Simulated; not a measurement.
## Nudged elastic band of C₂H₆FO (charge −1)

C₂H₆FO, charge −1, computed with RKS PBE0-D4/def2-SVPD.

Figures and captions count atoms from 1; the log counts them from 0 in places.

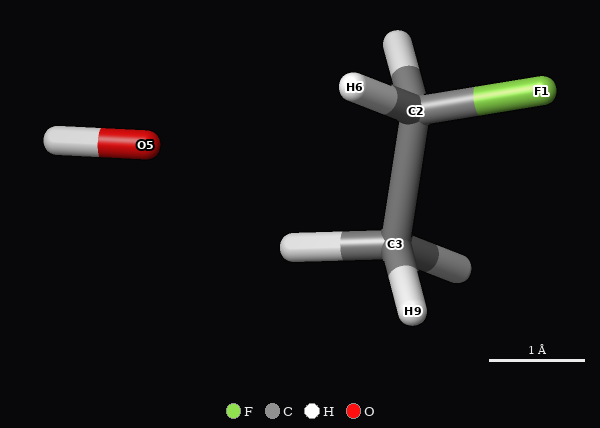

**Figure 1.** The structure as given in the input (stick view, seen at a tilt; atoms are numbered from 1 in the order of the input).

## Input
```yaml
crystal:
  periodic: [false, false, false]
  atoms:
    - {symbol: F, position_ang: [-1.122914, -2.050713, -0.345517]}
    - {symbol: C, position_ang: [-0.300187, -0.970090, 0.076270]}
    - {symbol: C, position_ang: [-0.572667, 0.273831, -0.703958]}
    - {symbol: H, position_ang: [0.124857, 1.024887, -0.280089]}
    - {symbol: O, position_ang: [1.489944, 1.254559, 1.044677]}
    - {symbol: H, position_ang: [-0.489679, -0.817669, 1.139365]}
    - {symbol: H, position_ang: [0.735789, -1.289824, -0.041353]}
    - {symbol: H, position_ang: [-0.373913, 0.123903, -1.770411]}
    - {symbol: H, position_ang: [-1.610583, 0.600126, -0.579216]}
    - {symbol: H, position_ang: [2.119253, 1.850989, 1.460131]}
basis:
  gaussian: {orbitals: def2-SVPD}
total_charge: -1
hamiltonian: {xc: pbe0, dispersion: d4}
neb:
  images: 5
  climbing: true
  max_iterations: 40
  initial_path: idpp
  final_atoms:
    - {symbol: F, position_ang: [-1.211657, -2.262699, -0.537582]}
    - {symbol: C, position_ang: [-0.327557, -1.050354, -0.013149]}
    - {symbol: C, position_ang: [-0.538400, 0.226148, -0.595862]}
    - {symbol: H, position_ang: [0.646086, 1.346116, 0.262595]}
    - {symbol: O, position_ang: [1.312530, 1.962147, 0.745446]}
    - {symbol: H, position_ang: [-0.587699, -1.120038, 1.046188]}
    - {symbol: H, position_ang: [0.656284, -1.486067, -0.205852]}
    - {symbol: H, position_ang: [-0.237249, 0.333932, -1.640245]}
    - {symbol: H, position_ang: [-1.495606, 0.703615, -0.374795]}
    - {symbol: H, position_ang: [1.783167, 1.347198, 1.313155]}
```

Run on 4 threads of Arm Neoverse N1, 23 GiB of memory available, shared host.

Launched with:
```bash
dft run in.yaml --threads 4 --pin off --events-out ev --progress --plain --max-ram 9574MiB
```

## What the program printed
```
Functional definition: PBE0
  name "PBE0"
  cite "Adamo & Barone, J. Chem. Phys. 110, 6158 (1999) doi:10.1063/1.478522"
  cite "Perdew, Burke & Ernzerhof, Phys. Rev. Lett. 77, 3865 (1996) doi:10.1103/PhysRevLett.77.3865"
  parent pbe
  parameter a = 0.25
  parameter kappa = 0.804
  parameter beta = 0.06672455060314922
  exchange = (1 - a)*pbe_x(kappa = kappa, mu = beta*pi^2/3) + a*exact_x
  correlation = pbe_c(beta = beta)
1092 factors; their error is unknown
mean field evaluation 1: about -6918.3690 eV, gradient 4.9e1 eV
mean field evaluation 2: about -6829.1101 eV, gradient 1.6e2 eV
mean field evaluation 4: about -6923.2111 eV, gradient 1.0e1 eV
mean field evaluation 8: about -6923.4343 eV, gradient 2.6e-1 eV
mean field evaluation 16: about -6923.4419 eV, gradient 1.1e-4 eV
mean field -6923.44185130 eV, -254.4317951579 hartree, gradient 2.0e-5 eV, S^2 0.000000; 0 other end points of the search recorded, 0 dependent functions left out
the calculation of the forces begins
reference -6923.44188622 eV, -254.4317964413 hartree; 18, 18 occupied and 116, 116 virtual orbitals, 1092 factors
1092 factors; their error is unknown
mean field evaluation 32: about -6923.3512 eV, gradient 1.7e-4 eV
mean field -6923.35117853 eV, -254.4284629951 hartree, gradient 5.8e-5 eV, S^2 0.000000; 0 other end points of the search recorded, 0 dependent functions left out
[... from here on the field's lines of each further geometry are left out, up to the last ...]
WARN: NEB end point (image 0): max|allowed force component| = 2.326e-1 eV/Å (the criterion of neb.relax_end_points is 1.000e-2). That is over neb.f_tol: it is no minimum, so the barrier can be far off. Relax it first
WARN: NEB end point (image 6): max|allowed force component| = 2.422e-1 eV/Å (the criterion of neb.relax_end_points is 1.000e-2). That is over neb.f_tol: it is no minimum, so the barrier can be far off. Relax it first
NEB iter   1: max|band force component| = 2.863e0 eV/Å  barrier→ = 0.8335 eV  barrier← = 0.7420 eV  Δτ_max = 0.2000 Å  (194 SCF iters)
NEB iter   2: max|band force component| = 1.105e0 eV/Å  barrier→ = 0.2570 eV  barrier← = 0.1655 eV  Δτ_max = 0.1939 Å  (177 SCF iters)
NEB iter   3: max|band force component| = 1.055e0 eV/Å  barrier→ = 0.2728 eV  barrier← = 0.1813 eV  Δτ_max = 0.2000 Å  (168 SCF iters)
NEB iter   4: max|band force component| = 2.007e0 eV/Å  barrier→ = 0.2070 eV  barrier← = 0.1155 eV  Δτ_max = 0.1009 Å  (171 SCF iters)
NEB iter   5: max|band force component| = 4.930e-1 eV/Å  barrier→ = 0.1715 eV  barrier← = 0.0800 eV  CI = image 4  Δτ_max = 0.1943 Å  (159 SCF iters)
NEB iter   6: max|band force component| = 2.295e-1 eV/Å  barrier→ = 0.1614 eV  barrier← = 0.0699 eV  CI = image 4  Δτ_max = 0.1936 Å  (170 SCF iters)
NEB iter   7: max|band force component| = 1.306e-1 eV/Å  barrier→ = 0.1543 eV  barrier← = 0.0628 eV  CI = image 4  Δτ_max = 0.1721 Å  (164 SCF iters)
NEB iter   8: max|band force component| = 3.221e-1 eV/Å  barrier→ = 0.1532 eV  barrier← = 0.0617 eV  CI = image 4  Δτ_max = 0.0886 Å  (160 SCF iters)
NEB iter   9: max|band force component| = 1.613e-1 eV/Å  barrier→ = 0.1521 eV  barrier← = 0.0606 eV  CI = image 4  Δτ_max = 0.0878 Å  (155 SCF iters)
NEB iter  10: max|band force component| = 3.051e-1 eV/Å  barrier→ = 0.1515 eV  barrier← = 0.0600 eV  CI = image 4  Δτ_max = 0.0449 Å  (153 SCF iters)
NEB iter  11: max|band force component| = 5.404e-1 eV/Å  barrier→ = 0.1515 eV  barrier← = 0.0600 eV  CI = image 4  Δτ_max = 0.0222 Å  (155 SCF iters)
NEB iter  12: max|band force component| = 1.518e-1 eV/Å  barrier→ = 0.1515 eV  barrier← = 0.0600 eV  CI = image 4  Δτ_max = 0.0449 Å  (160 SCF iters)
NEB iter  13: max|band force component| = 1.879e-1 eV/Å  barrier→ = 0.1515 eV  barrier← = 0.0600 eV  CI = image 4  Δτ_max = 0.0222 Å  (144 SCF iters)
NEB iter  14: max|band force component| = 7.594e-2 eV/Å  barrier→ = 0.1515 eV  barrier← = 0.0600 eV  CI = image 4  Δτ_max = 0.0353 Å  (125 SCF iters)
NEB iter  15: max|band force component| = 7.213e-2 eV/Å  barrier→ = 0.1515 eV  barrier← = 0.0600 eV  CI = image 4  Δτ_max = 0.0445 Å  (119 SCF iters)
NEB iter  16: max|band force component| = 1.442e-1 eV/Å  barrier→ = 0.1515 eV  barrier← = 0.0600 eV  CI = image 4  Δτ_max = 0.0222 Å  (113 SCF iters)
NEB iter  17: max|band force component| = 8.375e-2 eV/Å  barrier→ = 0.1515 eV  barrier← = 0.0600 eV  CI = image 4  Δτ_max = 0.0195 Å  (106 SCF iters)
the calculation of the forces begins
reference -6923.35154492 eV, -254.4284764596 hartree; 18, 18 occupied and 116, 116 virtual orbitals, 1092 factors
these checks for a lower state are left out or cut short: stability, starts, cluster_reference, orbital_swaps, neighbouring_geometries, increment
1092 factors; their error is unknown
mean field -6923.20571291 eV, -254.4231172322 hartree, gradient 2.6e-6 eV, S^2 0.000000; 0 other end points of the search recorded, 0 dependent functions left out
the calculation of the forces begins
reference -6923.20574817 eV, -254.4231185278 hartree; 18, 18 occupied and 116, 116 virtual orbitals, 1092 factors
NEB iter  18: max|band force component| = 3.391e-2 eV/Å  barrier→ = 0.1515 eV  barrier← = 0.0600 eV  CI = image 4  CI's point: of a kind that is not told: the force calls were inconclusive, a negative curvature could not be distinguished from the path's own, the only one lies far off the path, or fixed occupations may fill a level only in part  Δτ_max = 0.0000 Å  (1264 SCF iters)
```

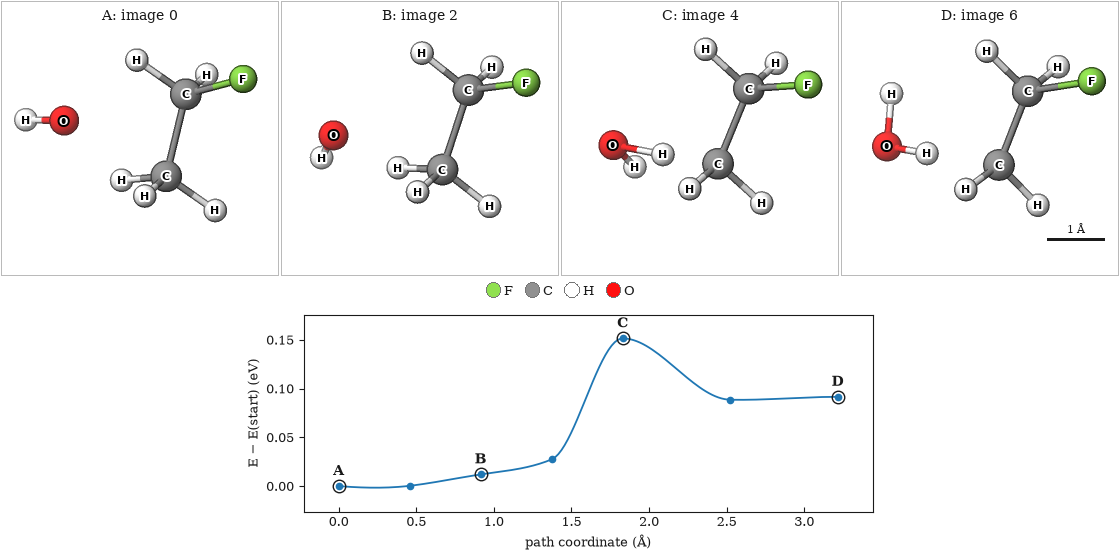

**Figure 2.** Images of the last band (counted from 0; ball-and-stick, seen at a tilt) above the energy along the path; the line is a cubic interpolation that uses the forces. The highest image is number 4, 0.151 eV above the start and 0.060 eV above the end (the climbing image); the end lies 0.092 eV above the start. The path is 3.21 Å long. The band converged in 18 iterations. The end points carry forces over 0.1 eV/Å, so they aren't fully relaxed minima and the barriers are approximate.

```
Total energy: -6923.40243278 eV, -254.4303465538 hartree
Atom 0 at    -1.038444    -2.255543    -0.341450 Å, force    -0.000007    -0.000006     0.000000 eV/Å
Atom 1 at    -0.295322    -1.109859     0.209248 Å, force     0.000013     0.000034    -0.000003 eV/Å
Atom 2 at    -0.420995     0.155753    -0.515466 Å, force    -0.000011    -0.000008     0.000005 eV/Å
Atom 3 at     0.357249     1.098141     0.178076 Å, force    -0.000034    -0.000003     0.000024 eV/Å
Atom 4 at     1.033737     1.927240     0.816222 Å, force     0.000012    -0.000034    -0.000062 eV/Å
Atom 5 at    -0.673633    -1.041249     1.241650 Å, force     0.000000    -0.000010    -0.000000 eV/Å
Atom 6 at     0.742675    -1.479307     0.235031 Å, force    -0.000002    -0.000005     0.000003 eV/Å
Atom 7 at    -0.042094     0.080888    -1.549986 Å, force    -0.000001    -0.000003    -0.000005 eV/Å
Atom 8 at    -1.459092     0.529444    -0.527065 Å, force     0.000014     0.000001     0.000001 eV/Å
Atom 9 at     1.795820     2.094492     0.253638 Å, force     0.000015     0.000033     0.000038 eV/Å
Dipole moment:    -0.093824    -0.703278    -0.268871 e Å
```

## The last band as extended XYZ (Å, eV, eV/Å)
```
10
Properties=species:S:1:pos:R:3:forces:R:3 image=0 energy=-6923.55390
F    -1.1229   -2.0507   -0.3455   -0.0025  -0.0123   0.0022
C    -0.3002   -0.9701    0.0763   -0.1539   0.0230  -0.1690
C    -0.5727    0.2738   -0.7040   -0.0060  -0.1208   0.0420
H     0.1249    1.0249   -0.2801    0.1449   0.1346   0.0966
O     1.4899    1.2546    1.0447    0.0005   0.0148  -0.0052
H    -0.4897   -0.8177    1.1394   -0.0376   0.0215   0.2326
H     0.7358   -1.2898   -0.0414    0.2225  -0.0786  -0.0179
H    -0.3739    0.1239   -1.7704    0.0476  -0.0309  -0.2119
H    -1.6106    0.6001   -0.5792   -0.2064   0.0670   0.0327
H     2.1193    1.8510    1.4601   -0.0091  -0.0184  -0.0022
10
Properties=species:S:1:pos:R:3:forces:R:3 image=1 energy=-6923.55360
F    -1.1512   -2.0952   -0.4036    0.0010   0.0000   0.0051
C    -0.3255   -1.0463    0.0864    0.0014   0.0021   0.0005
C    -0.5379    0.2381   -0.6440   -0.0017   0.0001  -0.0027
H     0.1826    0.9643   -0.1701   -0.0022   0.0016  -0.0058
O     1.4769    1.4184    1.0113    0.0039  -0.0069  -0.0046
H    -0.5550   -0.9417    1.1557    0.0039   0.0049   0.0009
H     0.7126   -1.3926   -0.0099    0.0016   0.0032  -0.0009
H    -0.3103    0.1259   -1.7160   -0.0039  -0.0024  -0.0030
H    -1.5743    0.5940   -0.5313   -0.0022  -0.0011  -0.0016
H     2.0820    2.1351    1.2214   -0.0019  -0.0016   0.0122
10
Properties=species:S:1:pos:R:3:forces:R:3 image=2 energy=-6923.54193
F    -1.1304   -2.1389   -0.4335   -0.0006  -0.0004   0.0053
C    -0.3348   -1.0973    0.1193    0.0006   0.0014   0.0002
C    -0.4968    0.2010   -0.5952   -0.0023  -0.0007  -0.0037
H     0.2112    0.9294   -0.0793   -0.0012  -0.0001  -0.0081
O     1.3499    1.6476    1.0546    0.0050  -0.0093  -0.0015
H    -0.6289   -1.0153    1.1755    0.0037   0.0047   0.0009
H     0.7057   -1.4499    0.0772    0.0008   0.0023  -0.0016
H    -0.2160    0.1043   -1.6563   -0.0057  -0.0041  -0.0045
H    -1.5340    0.5662   -0.5295   -0.0024  -0.0013  -0.0016
H     2.0740    2.2528    0.8671    0.0020   0.0075   0.0146
10
Properties=species:S:1:pos:R:3:forces:R:3 image=3 energy=-6923.52651
F    -1.0742   -2.1765   -0.4279    0.0020   0.0067   0.0023
C    -0.3254   -1.1225    0.1714   -0.0006  -0.0020   0.0018
C    -0.4535    0.1775   -0.5410   -0.0070  -0.0014  -0.0050
H     0.2148    0.9377    0.0211   -0.0287  -0.0250  -0.0354
O     1.2127    1.8950    0.9945    0.0248   0.0046   0.0159
H    -0.6860   -1.0527    1.2086    0.0037   0.0039   0.0027
H     0.7181   -1.4710    0.1903    0.0019   0.0057   0.0018
H    -0.1012    0.0943   -1.5821   -0.0129  -0.0088  -0.0063
H    -1.4960    0.5333   -0.5417   -0.0093  -0.0087  -0.0044
H     1.9905    2.1850    0.5066    0.0261   0.0250   0.0266
10
Properties=species:S:1:pos:R:3:forces:R:3 image=4 energy=-6923.40240
F    -1.0384   -2.2555   -0.3414    0.0000   0.0000   0.0000
C    -0.2953   -1.1099    0.2092    0.0000   0.0000   0.0000
C    -0.4210    0.1558   -0.5155    0.0000   0.0000   0.0000
H     0.3572    1.0981    0.1781    0.0000   0.0000   0.0000
O     1.0337    1.9272    0.8162    0.0000   0.0000  -0.0001
H    -0.6736   -1.0412    1.2416    0.0000   0.0000   0.0000
H     0.7427   -1.4793    0.2350    0.0000   0.0000   0.0000
H    -0.0421    0.0809   -1.5500    0.0000   0.0000   0.0000
H    -1.4591    0.5294   -0.5271    0.0000   0.0000   0.0000
H     1.7958    2.0945    0.2536    0.0000   0.0000   0.0000
10
Properties=species:S:1:pos:R:3:forces:R:3 image=5 energy=-6923.46528
F    -0.9810   -2.4304   -0.1648   -0.0038  -0.0030  -0.0012
C    -0.2504   -1.0905    0.2141    0.0072   0.0295   0.0073
C    -0.5191    0.0648   -0.5850    0.0017  -0.0183   0.0213
H     0.4099    1.4182    0.1775    0.0265   0.0235  -0.0212
O     0.9753    2.1922    0.5699   -0.0241  -0.0335   0.0011
H    -0.5803   -1.0074    1.2604   -0.0042  -0.0032  -0.0038
H     0.7888   -1.4504    0.1648    0.0009  -0.0058  -0.0070
H    -0.1644    0.0073   -1.6257    0.0027   0.0091   0.0048
H    -1.5466    0.4531   -0.5141   -0.0027   0.0003  -0.0023
H     1.8676    1.8430    0.5029   -0.0044   0.0013   0.0009
10
Properties=species:S:1:pos:R:3:forces:R:3 image=6 energy=-6923.46239
F    -0.9442   -2.4465   -0.0147   -0.0378  -0.0730  -0.0109
C    -0.2011   -1.0603    0.2148   -0.0696  -0.0172  -0.0672
C    -0.5714    0.0358   -0.6068    0.1268   0.1369   0.0790
H     0.4865    1.4352   -0.0442   -0.0213  -0.0114  -0.0170
O     1.0835    2.2088    0.2751   -0.0065   0.0023  -0.0069
H    -0.4331   -0.9376    1.2758   -0.0571   0.0142   0.2386
H     0.8240   -1.4131    0.0747    0.2249  -0.0931  -0.0310
H    -0.3030   -0.0422   -1.6627    0.0658  -0.0316  -0.2422
H    -1.5745    0.4381   -0.4487   -0.2342   0.0825   0.0453
H     1.6332    1.7818    0.9365    0.0091  -0.0096   0.0123
```

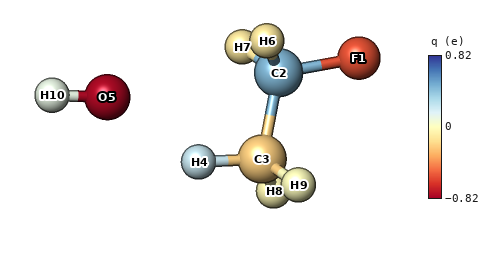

**Figure 3.** Mulliken charges, as the colour of each atom (ball-and-stick view, seen at a tilt; atoms are numbered from 1 in the order of the input). By element: F −0.55, C −0.21 to +0.44, H −0.11 to +0.23 and O −0.78 e.

## Key numbers

```tsv
quantity	value
outcome	converged
highest image above the start	0.151 eV
highest image above the end	0.060 eV
wall time	4.3 min (CPU time 16 min)
peak memory	0.56 GiB
```
